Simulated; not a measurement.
# CH9NSi2: a few steps of dynamics

What does CH9NSi2 do in its first 15 fs with a Langevin thermostat, with the temperature set to 700 K?

Method: BLYP/6-31G*; program: unnamed code, Gaussian basis.

## 1. The relaxed structure

The geometry comes from an earlier relaxation with PBE0-D4 in a triple-zeta def2 set; it is a stationary point, not always the lowest conformer.

13 atoms, charge 0, spin multiplicity 1.

Atoms are counted from 1 here; the program's logs count them from 0.

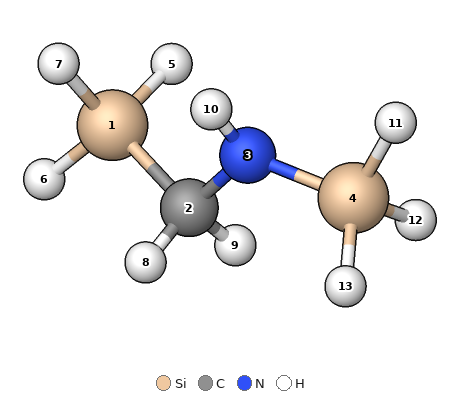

The structure; silicon light orange, carbon grey, nitrogen blue, hydrogen white; atoms are numbered from 1 in the order of the file.

As a file:

```mol
CH9NSi2
  3D, bonds by distance, orders not assigned

 13 12  0  0  0  0  0  0  0  0999 V2000
   -0.4058    2.1114   -0.2992 Si  0  0
   -0.5403    0.3719    0.4167 C   0  0
    0.6004   -0.4395    0.0244 N   0  0
    0.5334   -2.1544   -0.0645 Si  0  0
   -0.4934    2.0708   -1.7816 H   0  0
   -1.4804    2.9894    0.2391 H   0  0
    0.9171    2.6809    0.0826 H   0  0
   -0.6875    0.4212    1.5062 H   0  0
   -1.4540   -0.0795    0.0120 H   0  0
    1.4925   -0.0082    0.2085 H   0  0
    1.8425   -2.6242   -0.5863 H   0  0
   -0.5727   -2.5383   -0.9823 H   0  0
    0.2688   -2.8363    1.2392 H   0  0
  1  2  8  0
  2  3  8  0
  3  4  8  0
  1  5  8  0
  1  6  8  0
  1  7  8  0
  2  8  8  0
  2  9  8  0
  3 10  8  0
  4 11  8  0
  4 12  8  0
  4 13  8  0
M  END
```

## 2. Dynamics

Contents of in.yaml:

```yaml
crystal:
  periodic: [false, false, false]
  atoms:
    - {symbol: Si, position_ang: [-0.405821, 2.111356, -0.299238]}
    - {symbol: C, position_ang: [-0.540295, 0.371911, 0.416653]}
    - {symbol: N, position_ang: [0.600418, -0.439522, 0.024420]}
    - {symbol: Si, position_ang: [0.533401, -2.154445, -0.064481]}
    - {symbol: H, position_ang: [-0.493398, 2.070783, -1.781585]}
    - {symbol: H, position_ang: [-1.480363, 2.989435, 0.239086]}
    - {symbol: H, position_ang: [0.917104, 2.680872, 0.082627]}
    - {symbol: H, position_ang: [-0.687494, 0.421244, 1.506232]}
    - {symbol: H, position_ang: [-1.454039, -0.079520, 0.012008]}
    - {symbol: H, position_ang: [1.492505, -0.008157, 0.208474]}
    - {symbol: H, position_ang: [1.842524, -2.624203, -0.586339]}
    - {symbol: H, position_ang: [-0.572733, -2.538278, -0.982294]}
    - {symbol: H, position_ang: [0.268790, -2.836277, 1.239238]}
basis:
  gaussian: {orbitals: "6-31G*"}
hamiltonian: {xc: {name: BLYP}}
md: {timestep: 0.5 fs, n_steps: 30, ensemble: nvt_langevin, temperature: 700, initial_velocities: maxwell_boltzmann, friction: 0.01, seed: 837}
```

Started as:

```bash
> dft run in.yaml --threads 4 --pin off --events-out ev --progress --plain --max-ram 10444MiB
```

What it wrote:

```text
Functional definition: BLYP
  name "BLYP"
  cite "Becke, Phys. Rev. A 38, 3098 (1988) doi:10.1103/PhysRevA.38.3098"
  cite "Lee, Yang & Parr, Phys. Rev. B 37, 785 (1988) doi:10.1103/PhysRevB.37.785"
  parameter beta = 0.0042
  parameter a = 0.04918
  parameter b = 0.132
  parameter c = 0.2533
  parameter d = 0.349
  exchange = b88_x(beta = beta)
  correlation = lyp_c(a = a, b = b, c = c, d = d)
1163 factors; their error is unknown
mean field evaluation 1: about -18416.2767 eV, gradient 6.5e1 eV
mean field evaluation 2: about -18379.8673 eV, gradient 1.3e2 eV
mean field evaluation 4: about -18425.6604 eV, gradient 8.4e0 eV
mean field evaluation 8: about -18425.8103 eV, gradient 2.4e-1 eV
mean field evaluation 16: about -18425.7147 eV, gradient 1.6e-4 eV
mean field -18425.71470119 eV, -677.1325258707 hartree, gradient 2.4e-5 eV, S^2 0.000000; 0 other end points of the search recorded, 0 dependent functions left out
the calculation of the forces begins
reference -18425.71507861 eV, -677.1325397407 hartree; 25, 25 occupied and 61, 61 virtual orbitals, 1163 factors
md step     0: t =     0.00 fs  T =   646.2 K  F+E_penalty+E_count = -18425.71470119 eV  E_kin = 1.085784 eV  (27 SCF iters)
these checks for a lower state are left out or cut short: starts, cluster_reference, orbital_swaps, neighbouring_geometries, increment
1163 factors; their error is unknown
mean field -18425.70864445 eV, -677.1323032896 hartree, gradient 2.0e-5 eV, S^2 0.000000; 0 other end points of the search recorded, 0 dependent functions left out
the calculation of the forces begins
reference -18425.70902240 eV, -677.1323171789 hartree; 25, 25 occupied and 61, 61 virtual orbitals, 1163 factors
md step     1: t =     0.50 fs  T =   676.4 K  F+E_penalty+E_count = -18425.70864445 eV  E_kin = 1.136591 eV  (29 SCF iters)
these checks for a lower state are left out or cut short: starts, cluster_reference, orbital_swaps, neighbouring_geometries, increment
1163 factors; their error is unknown
mean field evaluation 32: about -18425.6586 eV, gradient 2.1e-5 eV
mean field -18425.65858846 eV, -677.1304637659 hartree, gradient 2.1e-5 eV, S^2 0.000000; 0 other end points of the search recorded, 0 dependent functions left out
the calculation of the forces begins
reference -18425.65896704 eV, -677.1304776784 hartree; 25, 25 occupied and 61, 61 virtual orbitals, 1163 factors
md step     2: t =     1.00 fs  T =   644.9 K  F+E_penalty+E_count = -18425.65858846 eV  E_kin = 1.083612 eV  (29 SCF iters)
[... from here on, the SCF cycles and remarks between the steps are left out ...]
md step     3: t =     1.50 fs  T =   604.1 K  F+E_penalty+E_count = -18425.57618254 eV  E_kin = 1.015061 eV  (29 SCF iters)
md step     4: t =     2.00 fs  T =   536.9 K  F+E_penalty+E_count = -18425.47386709 eV  E_kin = 0.902232 eV  (29 SCF iters)
md step     5: t =     2.50 fs  T =   473.4 K  F+E_penalty+E_count = -18425.36800396 eV  E_kin = 0.795496 eV  (29 SCF iters)
md step     6: t =     3.00 fs  T =   409.4 K  F+E_penalty+E_count = -18425.27414416 eV  E_kin = 0.687871 eV  (29 SCF iters)
md step     7: t =     3.50 fs  T =   342.7 K  F+E_penalty+E_count = -18425.19696943 eV  E_kin = 0.575834 eV  (29 SCF iters)
md step     8: t =     4.00 fs  T =   322.7 K  F+E_penalty+E_count = -18425.14177366 eV  E_kin = 0.542177 eV  (29 SCF iters)
md step     9: t =     4.50 fs  T =   312.0 K  F+E_penalty+E_count = -18425.11106160 eV  E_kin = 0.524197 eV  (29 SCF iters)
md step    10: t =     5.00 fs  T =   301.9 K  F+E_penalty+E_count = -18425.10360126 eV  E_kin = 0.507359 eV  (30 SCF iters)
md step    11: t =     5.50 fs  T =   298.3 K  F+E_penalty+E_count = -18425.11776613 eV  E_kin = 0.501303 eV  (30 SCF iters)
md step    12: t =     6.00 fs  T =   318.7 K  F+E_penalty+E_count = -18425.14286168 eV  E_kin = 0.535496 eV  (30 SCF iters)
md step    13: t =     6.50 fs  T =   355.2 K  F+E_penalty+E_count = -18425.17233128 eV  E_kin = 0.596923 eV  (29 SCF iters)
md step    14: t =     7.00 fs  T =   375.8 K  F+E_penalty+E_count = -18425.19615190 eV  E_kin = 0.631498 eV  (29 SCF iters)
md step    15: t =     7.50 fs  T =   364.0 K  F+E_penalty+E_count = -18425.19901936 eV  E_kin = 0.611598 eV  (29 SCF iters)
md step    16: t =     8.00 fs  T =   400.8 K  F+E_penalty+E_count = -18425.17814897 eV  E_kin = 0.673475 eV  (29 SCF iters)
md step    17: t =     8.50 fs  T =   394.7 K  F+E_penalty+E_count = -18425.13394684 eV  E_kin = 0.663221 eV  (29 SCF iters)
md step    18: t =     9.00 fs  T =   352.9 K  F+E_penalty+E_count = -18425.07763783 eV  E_kin = 0.592942 eV  (29 SCF iters)
md step    19: t =     9.50 fs  T =   323.9 K  F+E_penalty+E_count = -18425.04171010 eV  E_kin = 0.544248 eV  (29 SCF iters)
md step    20: t =    10.00 fs  T =   320.9 K  F+E_penalty+E_count = -18425.05406789 eV  E_kin = 0.539171 eV  (29 SCF iters)
md step    21: t =    10.50 fs  T =   361.5 K  F+E_penalty+E_count = -18425.11127152 eV  E_kin = 0.607508 eV  (29 SCF iters)
md step    22: t =    11.00 fs  T =   384.8 K  F+E_penalty+E_count = -18425.18559380 eV  E_kin = 0.646649 eV  (29 SCF iters)
md step    23: t =    11.50 fs  T =   430.7 K  F+E_penalty+E_count = -18425.24999093 eV  E_kin = 0.723786 eV  (29 SCF iters)
md step    24: t =    12.00 fs  T =   443.0 K  F+E_penalty+E_count = -18425.28868771 eV  E_kin = 0.744422 eV  (29 SCF iters)
md step    25: t =    12.50 fs  T =   435.5 K  F+E_penalty+E_count = -18425.29887108 eV  E_kin = 0.731753 eV  (29 SCF iters)
md step    26: t =    13.00 fs  T =   439.1 K  F+E_penalty+E_count = -18425.28813341 eV  E_kin = 0.737892 eV  (29 SCF iters)
md step    27: t =    13.50 fs  T =   427.5 K  F+E_penalty+E_count = -18425.26570542 eV  E_kin = 0.718319 eV  (29 SCF iters)
md step    28: t =    14.00 fs  T =   437.0 K  F+E_penalty+E_count = -18425.23651592 eV  E_kin = 0.734364 eV  (30 SCF iters)
md step    29: t =    14.50 fs  T =   426.2 K  F+E_penalty+E_count = -18425.20453709 eV  E_kin = 0.716229 eV  (30 SCF iters)
these checks for a lower state are left out or cut short: starts, cluster_reference, orbital_swaps, neighbouring_geometries, increment
1163 factors; their error is unknown
mean field -18425.17692766 eV, -677.1127630579 hartree, gradient 2.4e-5 eV, S^2 0.000000; 0 other end points of the search recorded, 0 dependent functions left out
the calculation of the forces begins
reference -18425.17730706 eV, -677.1127770008 hartree; 25, 25 occupied and 61, 61 virtual orbitals, 1163 factors
1163 factors; their error is unknown
mean field evaluation 256: about -18425.2330 eV, gradient 4.2e0 eV
mean field -18425.17692766 eV, -677.1127630579 hartree, gradient 3.6e-5 eV, S^2 0.000000; 1 other end points of the search recorded, 0 dependent functions left out
the calculation of the forces begins
reference -18425.17730706 eV, -677.1127770008 hartree; 25, 25 occupied and 61, 61 virtual orbitals, 1163 factors
md step    30: t =    15.00 fs  T =   407.7 K  F+E_penalty+E_count = -18425.17692766 eV  E_kin = 0.685119 eV  (29 SCF iters)
Total energy: -18425.17730706 eV, -677.1127770008 hartree
Atom 0 at    -0.444976     2.134128    -0.376099 Å, force     0.947769    -0.443935     0.419667 eV/Å
Atom 1 at    -0.613021     0.375603     0.419364 Å, force    -1.101039     0.350038     0.672660 eV/Å
Atom 2 at     0.620126    -0.380147     0.059551 Å, force    -0.455811    -0.183125    -0.047248 eV/Å
Atom 3 at     0.549913    -2.171884    -0.042193 Å, force    -0.130441     0.994613     1.441330 eV/Å
Atom 4 at    -0.449280     1.974856    -1.847438 Å, force    -0.089573    -0.049645    -0.278199 eV/Å
Atom 5 at    -1.421472     3.180209    -0.017034 Å, force    -0.319704     0.185919     0.250391 eV/Å
Atom 6 at     0.946439     2.546274     0.012017 Å, force    -0.017645     0.312194    -0.032457 eV/Å
Atom 7 at    -0.957846     0.360242     1.586550 Å, force     0.746535    -0.078873    -2.315094 eV/Å
Atom 8 at    -1.492342     0.052736    -0.224660 Å, force     0.541323    -0.497443     0.881631 eV/Å
Atom 9 at     1.475020     0.209175     0.115970 Å, force    -0.459230    -0.833861    -0.021367 eV/Å
Atom 10 at     1.852366    -2.810085    -0.206427 Å, force     0.732338     0.040389    -0.382600 eV/Å
Atom 11 at    -0.435944    -2.775633    -0.936767 Å, force    -0.349284     0.164168    -0.867288 eV/Å
Atom 12 at     0.062187    -2.727443     1.257825 Å, force    -0.045239     0.039561     0.278572 eV/Å
Dipole moment:    -0.013774     0.123827    -0.001527 e Å
```

Wall time 27 s (4 threads of Intel Xeon Platinum 8488C, shared host).

## 3. Frames and traces

One row in 2; energies are counted from the first frame:

```csv
time (fs),T (K),potential (meV),C2–H8 (Å)
0.0,646,0.0,1.101
1.0,645,56.1,1.160
2.0,537,240.8,1.210
3.0,409,440.6,1.241
4.0,323,572.9,1.251
5.0,302,611.1,1.236
6.0,319,571.8,1.197
7.0,376,518.5,1.140
8.0,401,536.6,1.074
9.0,353,637.1,1.019
10.0,321,660.6,1.002
11.0,385,529.1,1.029
12.0,443,426.0,1.082
13.0,439,426.6,1.140
14.0,437,478.2,1.187
15.0,408,537.8,1.217
```

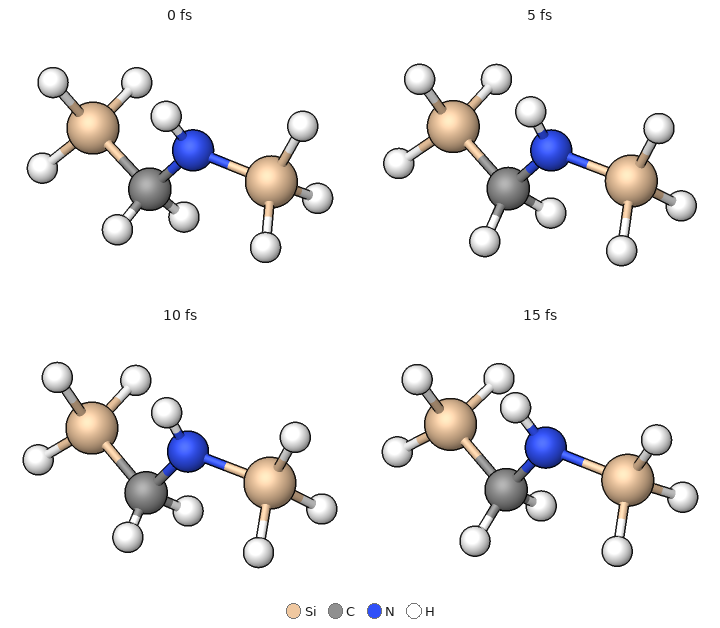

Four frames; sticks are those of the first frame.

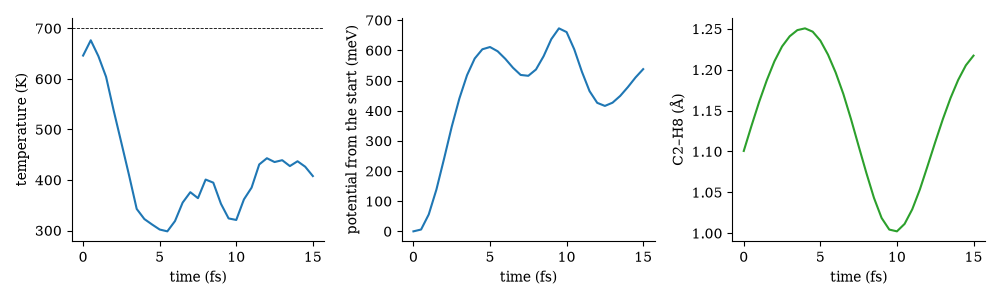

Temperature (the set value dashed), potential energy and the bond that swings most.

Positions (Å) and forces (eV/Å) at 15.0 fs:

```xyz
13

Si   -0.445    2.134   -0.376    0.948   -0.444    0.420
C    -0.613    0.376    0.419   -1.101    0.350    0.673
N     0.620   -0.380    0.060   -0.456   -0.183   -0.047
Si    0.550   -2.172   -0.042   -0.130    0.995    1.441
H    -0.449    1.975   -1.847   -0.090   -0.050   -0.278
H    -1.421    3.180   -0.017   -0.320    0.186    0.250
H     0.946    2.546    0.012   -0.018    0.312   -0.032
H    -0.958    0.360    1.587    0.747   -0.079   -2.315
H    -1.492    0.053   -0.225    0.541   -0.497    0.882
H     1.475    0.209    0.116   -0.459   -0.834   -0.021
H     1.852   -2.810   -0.206    0.732    0.040   -0.383
H    -0.436   -2.776   -0.937   -0.349    0.164   -0.867
H     0.062   -2.727    1.258   -0.045    0.040    0.279
```

## 4. Results

```
                         quantity                          value
                           length             30 steps of 0.5 fs
temperature, first and last frame                     646, 408 K
         temperature, second half  mean 397 K, from 321 to 443 K
           swing of the potential                        673 meV
                   range of C2–H8               1.002 to 1.251 Å
```

What this shows: From 646 K at the start the temperature swings between 298 and 676 K: with 13 atoms it has no steady value yet; energy flows between kinetic and potential parts, and any thermostat adds or takes heat. C2–H8 swings most, by 0.25 Å; no bond breaks. A run of 15 fs gives no averages.
